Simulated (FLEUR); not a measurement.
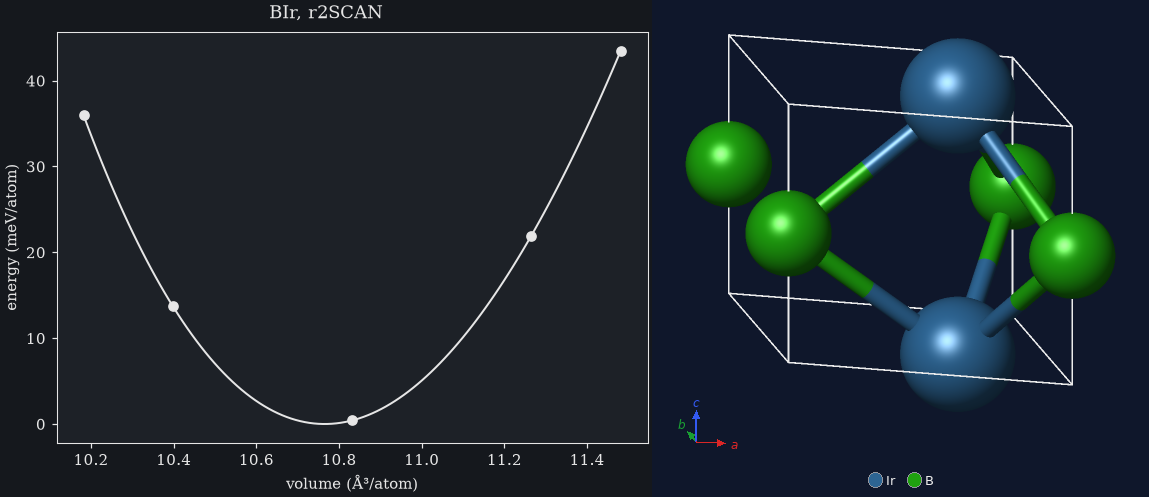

The picture above shows the energy against volume for BIr, space group P-6m2 (No. 187). The conventional cell is drawn beside the plot.

Starting cell:
```
Ir B
1.0
     3.04211    0.00000    0.00000
    -1.52105    2.63454    0.00000
     0.00000    0.00000    2.70297
Ir B
1 1
Direct
  0.66667 0.33333 0.00000
  0.00000 0.00000 0.50000
```

Method: all-electron LAPW DFT, no spin polarisation; energies at scaled volumes of the given cell, shape and fractions fixed, counted from the fit's minimum, third-order Birch-Murnaghan fit (FLEUR MaX-R8.1 (later development tree)). Level: r2SCAN.

k mesh 10×10×10; occupations Fermi–Dirac; smearing width 0.05 eV; potentials all electron; program settings basis FLAPW, kmax 5 1/bohr.

### What equilibrium volume and bulk modulus follow from the curve?

A third-order Birch–Murnaghan fit gives V0 = 10.77 Å³/atom, B0 = 329 GPa and B′ = 4.5.

Caveats: shape and atomic fractions are frozen while scaling, which makes layered, chain and framework solids too stiff.
